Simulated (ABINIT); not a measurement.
# Band structure of BaMg₂Sb₂

BaMg₂Sb₂, trigonal, space group P3̄m1 (No. 164), a = 4.770 Å and c = 8.100 Å. These bands were computed with LDA in ABINIT (a plane-wave cutoff of 1088 eV). Dots are the computed points. Zero is the top of the valence band.

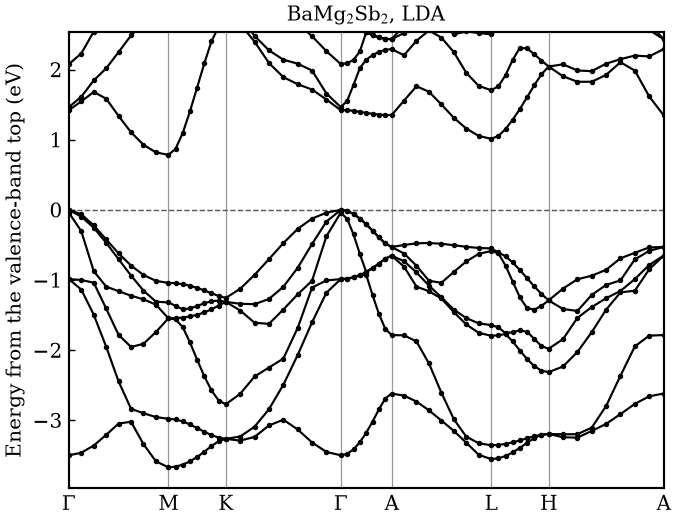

Along this path the valence-band top lies at Γ and the conduction-band bottom at M. That makes an indirect gap of 0.78 eV. Vertical transitions start at 1.42 eV, at Γ. The uppermost set of filled bands, six in number, spans 3.7 eV on these lines. Spin–orbit coupling is left out; with Sb in the crystal it would split and shift some of these bands, gaps included.

```
point  highest filled (eV)  lowest empty (eV)  difference (eV)
    Γ                 0.00               1.42             1.42
    M                −1.04               0.78             1.82
    K                −1.25               2.65             3.90
    A                −0.53               1.35             1.88
    L                −0.55               1.01             1.56
    H                −1.29               2.04             3.33
```

Some of these levels lie outside the frame of the plot.

Measured cost of this study's runs, whether or not they are used above (ABINIT, LDA, BaMg2Sb2, 5 atoms, cutoff 40 Ha), all on 4 MPI ranks of Intel Xeon Platinum 8488C (Sapphire Rapids), shared host:

| run | k-mesh | wall time |
| --- | --- | --- |
| SCF | 6×6×4 | 3.2 min |
| bands | – | 4.3 min |

Each time is that of one step. Some steps read the files of earlier runs, which need not all be listed here.
